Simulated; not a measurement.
# Loss function of KBr

KBr (space group Fm3̄m, No. 225); a = 6.600 Å. The run used PBE and spin–orbit coupling, for independent particles, on a mesh of 8 × 8 × 8 k-points, with Gaussian lines of 0.17 eV full width, widened afterwards by a Gaussian of 0.60 eV.

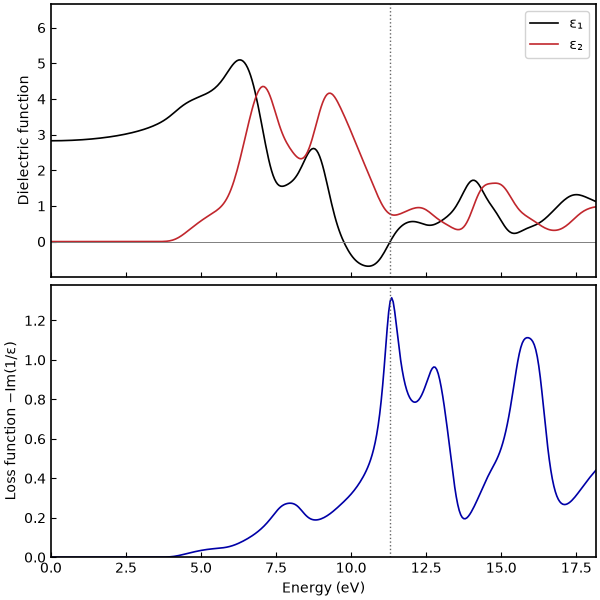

Of all losses up to 19 eV, where the spectrum ends, a fast electron suffers those of about 11.4 eV most readily: there the loss function peaks. Close by, at 11.3 eV (dotted), ε₁ rises through zero, but ε₂ is still 0.77 there and damps the plasmon. Smaller peaks lie at 8.0, 12.8 and 15.9 eV.

All this is for vanishing momentum transfer. Local fields are left out. PBE's too small a gap and the missing excitons shift and reshape the losses of so wide-gap a crystal, those near the onset most.

Unless a measurement is named, the values are calculated.

The run (SCF and optical response, PBE, spin-orbit, KBr, 2 atoms, k-mesh 6×6×6, cutoff 420 eV, dense mesh 8×8×8) took 82 s on 4 threads of Arm Neoverse N1, shared host.
